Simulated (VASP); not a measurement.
# WS₂: density of states

Tungstenite (WS₂), hexagonal, space group P6₃/mmc (No. 194), with a = 3.176 Å and c = 12.972 Å. An r²SCAN calculation by VASP (12 × 12 × 3 k-points). The cell was relaxed with r²SCAN. Zero is the top of the valence band.

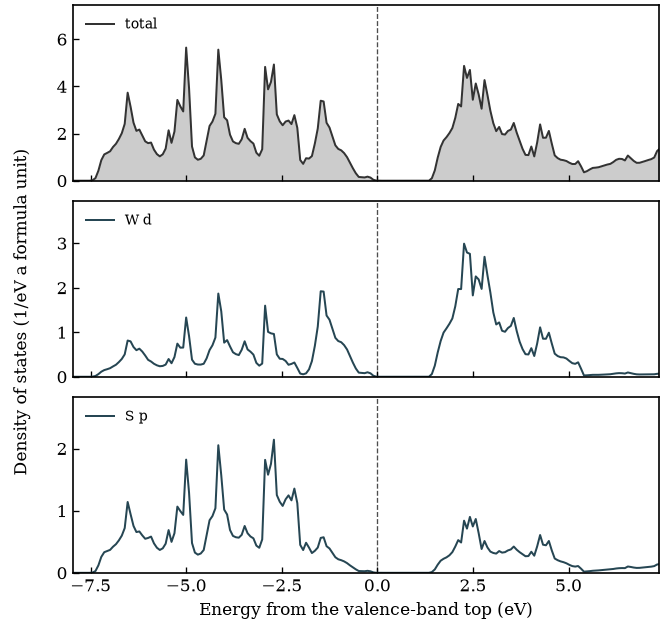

Between 0 and 1.36 eV the mesh has no states: that is the gap. From about −7.5 eV up to zero the filled states follow one another without a break and hold 14 electrons a formula unit; taken together they are a mix of S p (35 %) and W d (30 %). The uppermost eV alone is mostly W d (about 60 %), then S p (15 %). The run's other 4 electrons a formula unit lie deeper. In the first eV above the gap the states are mostly W d (about 60 %), then S p (15 %). Gaps from r²SCAN tend to be too small. Shares are parts of the total, and like the curves by orbital they count only what lies inside spheres round the atoms. Spin–orbit coupling is left out.

Run time: 2.7 min on 4 MPI ranks of AMD EPYC 7R43 (Zen 3), shared host (VASP, SCF and DOS, r2SCAN, WS2, 6 atoms, k-mesh 12×12×3, cutoff 400 eV).
